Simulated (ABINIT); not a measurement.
**Quasiparticle gap of CaS (Oldhamite) in ABINIT**

Wanted: ground state, empty states, screening and self-energy for CaS (Oldhamite).

Program: ABINIT 10.8.3. Level of theory: PBE and many-body steps on it, plane waves. Results are calculated unless marked as measured.

The database entry behind the starting cell differs from later determinations by our own check (0.1 to 0.3 % short, probably kX units), so it need not match the best structure at ambient conditions.

## 1. The starting structure

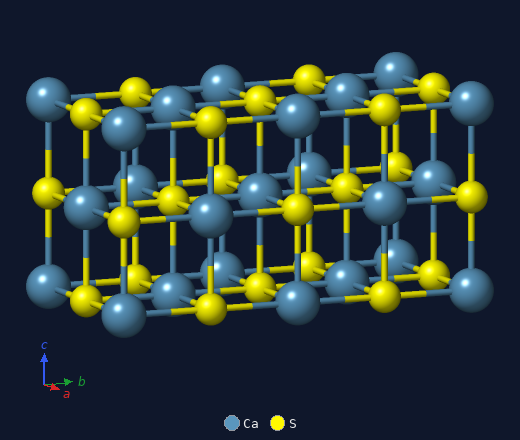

The starting structure, seen slightly off an axis (calcium blue, sulfur yellow). 1×2×1 cells are drawn. This picture shows the conventional cell, with its axes. Some periodic images of atoms are drawn too.

The cell and positions come from the Crystallography Open Database and are kept as given unless a step says otherwise.

## 2. Ground state

This step: ABINIT 10.8.3; DFT, PBE, plane waves, norm-conserving pseudopotentials.

The ground-state density comes first.

run.abi reads:

```
acell 3*1.0 Angstrom
rprim 
  -0.000000000000 2.843000000000 2.843000000000
  2.843000000000 -0.000000000000 2.843000000000
  2.843000000000 2.843000000000 -0.000000000000
ntypat 2
znucl 20 16
natom 2
typat 1 2
xred 
  0.000000000000 0.000000000000 0.000000000000
  0.500000000000 0.500000000000 0.500000000000
pp_dirpath "pseudos"
pseudos "Ca.upf, S.upf"
ecut 28
ngkpt 6 6 6
nshiftk 1
shiftk 0 0 0
kptopt 1
chksymbreak 0
nband 13
occopt 1
tolvrs 1e-10
nstep 60
prtwf 0
indata_prefix "in"
outdata_prefix "out"
tmpdata_prefix "tmp"
```

Launch:

```
OMP_NUM_THREADS=1 mpirun -n 8 abinit run.abi > log
```

Numbers of over 12 decimals in the logs are rounded to 6 here.

Output:

```text
.Version 10.8.3 of ABINIT. v10.8.2 released Aug 2026.

 Symmetries : space group Fm -3 m (#225); Bravais cF (face-center cubic)
================================================================================
 Values of the parameters that define the memory need of the present run
     intxc =       0    ionmov =       0      iscf =       7    lmnmax =       6
     lnmax =       6     mgfft =      40  mpssoang =       3    mqgrid =    3001
     natom =       2  nloc_mem =       1    nspden =       1   nspinor =       1
    nsppol =       1      nsym =      48    n1xccc =    2501    ntypat =       2
    occopt =       1   xclevel =       2
-    mband =          13        mffmem =           1         mkmem =           2
       mpw =        2210          nfft =       64000          nkpt =          16
================================================================================
  Rough estimation (10% accuracy) of disk space for files :
================================================================================

--------------------------------------------------------------------------------
------------- Echo of variables that govern the present computation ------------
--------------------------------------------------------------------------------
 -outvars: echo values of preprocessed input variables --------
            acell      1.8897261259E+00  1.8897261259E+00  1.8897261259E+00 Bohr

      chksymbreak           0
             ecut      2.80000000E+01 Hartree
-          fftalg         312

              ixc     -101130
              kpt      0.00000000E+00  0.00000000E+00  0.00000000E+00
                       1.66666667E-01  0.00000000E+00  0.00000000E+00
                       3.33333333E-01  0.00000000E+00  0.00000000E+00
                       5.00000000E-01  0.00000000E+00  0.00000000E+00
                       1.66666667E-01  1.66666667E-01  0.00000000E+00
                       3.33333333E-01  1.66666667E-01  0.00000000E+00
                       5.00000000E-01  1.66666667E-01  0.00000000E+00
                      -3.33333333E-01  1.66666667E-01  0.00000000E+00
                      -1.66666667E-01  1.66666667E-01  0.00000000E+00
   [... 5 further rows ...]
                      -3.33333333E-01  3.33333333E-01  1.66666667E-01
                      -3.33333333E-01  5.00000000E-01  1.66666667E-01
         kptrlatt        6    0    0      0    6    0      0    0    6
          kptrlen      4.55871010E+01
P           mkmem           2
            natom           2
            nband          13
            ngfft          40      40      40
             nkpt          16
            nstep          60
             nsym          48
           ntypat           2
              occ      2.000000  2.000000  2.000000  2.000000  2.000000  2.000000
                       2.000000  2.000000  0.000000  0.000000  0.000000  0.000000
                       0.000000
            prtwf           0
            rprim     -0.0000000000E+00  2.8430000000E+00  2.8430000000E+00
[...]
spgroup         225

           tolvrs      1.00000000E-10

             xred      0.0000000000E+00  0.0000000000E+00  0.0000000000E+00
[...]
znucl       20.00000   16.00000

================================================================================

 chkinp: Checking input parameters for consistency.

================================================================================
== DATASET  1 ==================================================================
-   mpi_nproc: 8, omp_nthreads: 1 (-1 if OMP is not activated)

--- !DatasetInfo
iteration_state: {dtset: 1, }
dimensions: {natom: 2, nkpt: 16, mband: 13, nsppol: 1, nspinor: 1, nspden: 1, mpw: 2210, }
cutoff_energies: {ecut:  28.0, pawecutdg:  -1.0, }
electrons: {nelect:   1.60000000E+01, charge:   0.00000000E+00, occopt:   1.00000000E+00, tsmear:   1.00000000E-02, }

 Real(R)+Recip(G) space primitive vectors, cartesian coordinates (Bohr,Bohr^-1):
 R(1)=  0.0000000  5.3724914  5.3724914  G(1)= -0.0930667  0.0930667  0.0930667
 R(2)=  5.3724914  0.0000000  5.3724914  G(2)=  0.0930667 -0.0930667  0.0930667
 R(3)=  5.3724914  5.3724914  0.0000000  G(3)=  0.0930667  0.0930667 -0.0930667
 Unit cell volume ucvol=  3.1013957E+02 bohr^3
 Angles (23,13,12)=  6.00000000E+01  6.00000000E+01  6.00000000E+01 degrees

 getcut: wavevector=  0.0000  0.0000  0.0000  ngfft=  40  40  40
         ecut(hartree)=     28.000   => boxcut(ratio)=   2.21017

 getcut : COMMENT -
  Note that boxcut > 2.2 ; recall that boxcut=Gcut(box)/Gcut(sphere) = 2
  is sufficient for exact treatment of convolution.
  Such a large boxcut is a waste : you could raise ecut
  e.g. ecut=   34.193873 Hartrees makes boxcut=2

--- Pseudopotential description ------------------------------------------------
- Ca Generated using ONCVPSP code by D. R. Hamann
- 20.00000  10.00000  171031                  znucl, zion, pspdat
12 -101130 2 -1 1766                          pspcod,pspxc,lmax,lloc,mmax
     nproj     2     2     2
  pspatm : epsatm=   12.33471919
         --- l  ekb(1:nproj) -->
[...]
pspatm: atomic psp has been read  and splines computed

- S Generated using ONCVPSP code by D. R. Hamann
- 16.00000   6.00000  171031                  znucl, zion, pspdat
12 -101130 2 -1 1146                          pspcod,pspxc,lmax,lloc,mmax
     nproj     2     2     2
  pspatm : epsatm=    9.01821529
         --- l  ekb(1:nproj) -->
[...]
2   -3.547662   -0.986524
 pspatm: atomic psp has been read  and splines computed

   3.41646952E+02                                ecore*ucvol(ha*bohr**3)
--------------------------------------------------------------------------------

_setup2: Arith. and geom. avg. npw (full set) are    2194.079    2194.054

================================================================================

--- !BeginCycle
iteration_state: {dtset: 1, }
solver: {iscf: 7, nstep: 60, nline: 4, wfoptalg: 0, }
tolerances: {tolvrs: 1.00E-10, }

     iter   Etot(hartree)      deltaE(h)  residm     vres2
 ETOT  1  -49.876104770772    -4.988E+01 9.347E-02 9.002E+01
 ETOT  2  -49.904708272429    -2.860E-02 3.606E-02 2.251E+01
 ETOT  3  -49.908034044516    -3.326E-03 7.276E-03 6.955E-02
 ETOT  4  -49.908043790037    -9.746E-06 1.370E-03 1.576E-03
 ETOT  5  -49.908044050612    -2.606E-07 8.648E-04 3.287E-04
 ETOT  6  -49.908044083362    -3.275E-08 4.114E-04 7.285E-06
 ETOT  7  -49.908044083938    -5.768E-10 3.239E-04 4.443E-07
 ETOT  8  -49.908044083980    -4.167E-11 3.204E-04 6.224E-10
 ETOT  9  -49.908044083983    -3.077E-12 2.377E-04 1.059E-11

 At SCF step    9       vres2   =  1.06E-11 < tolvrs=  1.00E-10 =>converged.

 Cartesian components of stress tensor (hartree/bohr^3)
  sigma(1 1)= -1.38221370E-05  sigma(3 2)=  0.00000000E+00
  sigma(2 2)= -1.38221370E-05  sigma(3 1)=  0.00000000E+00
  sigma(3 3)= -1.38221370E-05  sigma(2 1)=  0.00000000E+00

--- !ResultsGS
iteration_state: {dtset: 1, }
comment   : Summary of ground state results
lattice_vectors:
- [ -0.0000000,   5.3724914,   5.3724914, ]
- [  5.3724914,  -0.0000000,   5.3724914, ]
- [  5.3724914,   5.3724914,  -0.0000000, ]
lattice_lengths: [   7.59785,    7.59785,    7.59785, ]
lattice_angles: [ 60.000,  60.000,  60.000, ] # degrees, (23, 13, 12)
lattice_volume:   3.1013957E+02
convergence: {deltae: -3.077E-12, res2:  1.059E-11, residm:  2.377E-04, diffor: null, }
etotal    :  -4.99080441E+01
entropy   :   0.00000000E+00
fermie    :   1.54929128E-01
cartesian_stress_tensor: # hartree/bohr^3
- [ -1.38221370E-05,   0.00000000E+00,   0.00000000E+00, ]
- [  0.00000000E+00,  -1.38221370E-05,   0.00000000E+00, ]
- [  0.00000000E+00,   0.00000000E+00,  -1.38221370E-05, ]
pressure_GPa:   4.0666E-01
xred      :
- [  0.0000E+00,   0.0000E+00,   0.0000E+00, Ca]
- [  5.0000E-01,   5.0000E-01,   5.0000E-01,  S]
cartesian_forces: # hartree/bohr
- [ -0.00000000E+00,  -0.00000000E+00,  -0.00000000E+00, ]
- [ -0.00000000E+00,  -0.00000000E+00,  -0.00000000E+00, ]
force_length_stats: {min:   0.00000000E+00, max:   0.00000000E+00, mean:   0.00000000E+00, }

 Integrated electronic density in atomic spheres:
 ------------------------------------------------
 Atom  Sphere_radius  Integrated_density
    1        2.00000          7.57634939
    2        2.00000          3.91798012
================================================================================

 ----iterations are completed or convergence reached----

 Mean square residual over all n,k,spin=   26.367E-07; max=  23.774E-05
 reduced coordinates (array xred) for    2 atoms
       0.000000000000      0.000000000000      0.000000000000
       0.500000000000      0.500000000000      0.500000000000
 rms dE/dt=  0.0000E+00; max dE/dt=  0.0000E+00; dE/dt below (all hartree)
    1       0.000000000000      0.000000000000      0.000000000000
    2       0.000000000000      0.000000000000      0.000000000000

 cartesian coordinates (angstrom) at end:
    1      0.000000     0.000000     0.000000
    2      2.843000     2.843000     2.843000

 cartesian forces (hartree/bohr) at end:
    1     -0.000000    -0.000000    -0.000000
    2     -0.000000    -0.000000    -0.000000
 frms,max,avg= 0.0000000E+00 0.0000000E+00   0.000E+00  0.000E+00  0.000E+00 h/b

 cartesian forces (eV/Angstrom) at end:
    1     -0.000000    -0.000000    -0.000000
    2     -0.000000    -0.000000    -0.000000
 frms,max,avg= 0.0000000E+00 0.0000000E+00   0.000E+00  0.000E+00  0.000E+00 e/A
 length scales=  1.889726125908  1.889726125908  1.889726125908 bohr
              =  1.000000000000  1.000000000000  1.000000000000 angstroms
 prteigrs : about to open file out_EIG
 Fermi (or HOMO) energy (hartree) =   0.15493   Average Vxc (hartree)=  -0.34626
 Eigenvalues (hartree) for nkpt=  16  k points:
 kpt#   1, nband= 13, wtk=  0.00463, kpt=  0.0000  0.0000  0.0000 (reduced coord)
  -1.28617   -0.58697   -0.58697   -0.58697   -0.26163    0.15493    0.15493    0.15493
   0.30791    0.30791    0.30793    0.30865    0.32966
 prteigrs : prtvol=0 or 1, do not print more k-points.

--- !EnergyTerms
iteration_state     : {dtset: 1, }
comment             : Components of total free energy in Hartree
kinetic             :  1.72031933490157E+01
hartree             :  9.41871708399405E+00
xc                  : -1.05869088750643E+01
Ewald energy        : -3.51005304371926E+01
psp_core            :  1.10159098579617E+00
local_psp           : -3.67428854818489E+01
non_local_psp       :  4.79877929131678E+00
total_energy        : -4.99080440839832E+01
total_energy_eV     : -1.35806706435071E+03
band_energy         : -5.98095942097824E+00

 Cartesian components of stress tensor (hartree/bohr^3)
  sigma(1 1)= -1.38221370E-05  sigma(3 2)=  0.00000000E+00
  sigma(2 2)= -1.38221370E-05  sigma(3 1)=  0.00000000E+00
  sigma(3 3)= -1.38221370E-05  sigma(2 1)=  0.00000000E+00

-Cartesian components of stress tensor (GPa)         [Pressure=  4.0666E-01 GPa]
- sigma(1 1)= -4.06661310E-01  sigma(3 2)=  0.00000000E+00
- sigma(2 2)= -4.06661310E-01  sigma(3 1)=  0.00000000E+00
- sigma(3 3)= -4.06661310E-01  sigma(2 1)=  0.00000000E+00

== END DATASET(S) ==============================================================
================================================================================

 -outvars: echo values of variables after computation  --------
           etotal     -4.9908044084E+01
            nband          13
             nkpt          16
          spgroup         225
 [... the other variables as echoed above ...]

 Calculation completed.
```

It took 6.5 s on 8 MPI ranks of Arm Neoverse N1, shared host; peak memory 0.54 GiB.

This step gave:

```
total energy               : -1358.0671 eV
gap                        : 2.353 eV
k of the valence top       : 0, 0, 0
k of the conduction bottom : 0.5, 0.5, 0
least direct gap           : 3.162 eV
pressure                   : 0.4067 GPa
```

The gap is indirect, with the least direct gap 0.81 eV higher.

The cutoff was set for levels, not for stress, so the pressure can be off by some GPa.

(Part 1 of 3 ends here.)

[Paths, hosts, dates, memory and timing lines, banners, echoed tables and standing remarks are left out of the program output.]

[Logs are printed without paths, hosts, clocks, repeated set-up lines and the standing remarks that a program may print on its own settings, such as how far it seeks lower states.]

[Runs of the session that timed out or met a known fault of the program may be left out.]

[Hosts, paths, dates, database ids (printed as entryN), source tags and the programs' standing remarks are cut or masked in the printed files.]

[G0W0 gaps are taken among the corrected bands and points alone; a level outside them can change the order at an edge.]

[Where the unnamed code stands beside ABINIT at settings called matched, ABINIT's density can come from a denser mesh and the files from another edition; pairs whose starting gaps differed by over 0.03 eV were left out, so agreement reads better than it is.]
